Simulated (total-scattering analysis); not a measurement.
# Glassy 72B₂O₃–28K₂O (mol %): G(r) peak by peak

901 atoms of glassy 72B₂O₃–28K₂O (mol %) at 300 K were simulated by classical molecular dynamics, Buckingham and Coulomb pair potential of Guillot and Sator (Geochim. Cosmochim. Acta 71, 1249 (2007)) with the boron terms of Wang et al. (J. Non-Cryst. Solids 498, 294 (2018)). The density is 1.81 g/cm³. All curves are averages over 8.0 ps. How it was made: 901 atoms placed at random at 2.09 g/cm³, melted at 3300 K for 8 ps, cooled at 200 K/ps. So fast a quench leaves no time for crystals.

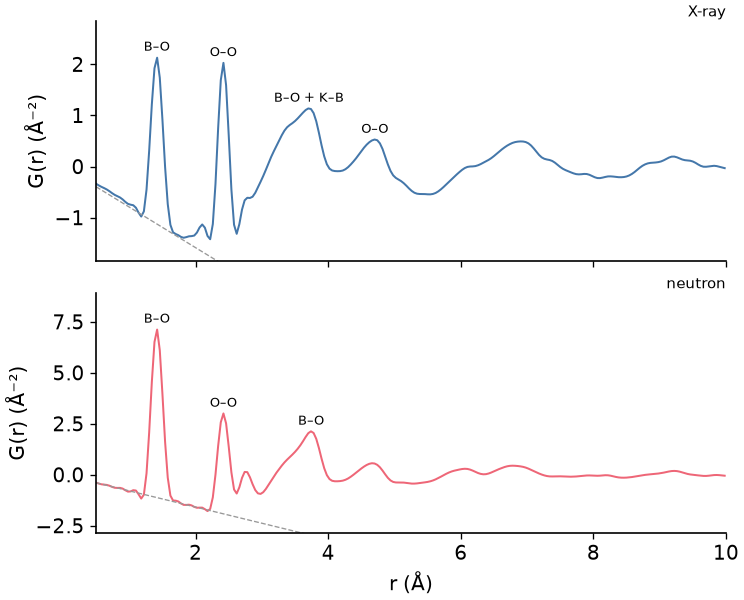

In the X-ray curve the peak at 1.41 Å comes mainly from B–O pairs, that at 2.42 Å from O–O pairs, that at 3.71 Å from B–O and K–B pairs together and that at 4.70 Å from O–O pairs. In the neutron curve the peak at 1.41 Å comes mainly from B–O pairs, that at 2.42 Å from O–O pairs and that at 3.74 Å from B–O pairs. X-rays bring out K–O (30 % of their weight at Q = 0, 9 % for neutrons), neutrons B–O (41 % against 20 %). For neutrons the sample is taken to hold ¹¹B alone, not the natural mixture. The dashed line is −4πρ₀r, with 0.0632 atoms per Å³; G(r) runs along it at small r, where there are no pairs. The curves include the broadening of a measurement up to Q = 30 Å⁻¹ with a Lorch window.

The run (LAMMPS, dynamics of 37140 steps in all, K114B292O495, 901 atoms) took 2 min on 1 thread of Arm Neoverse V2, shared host.
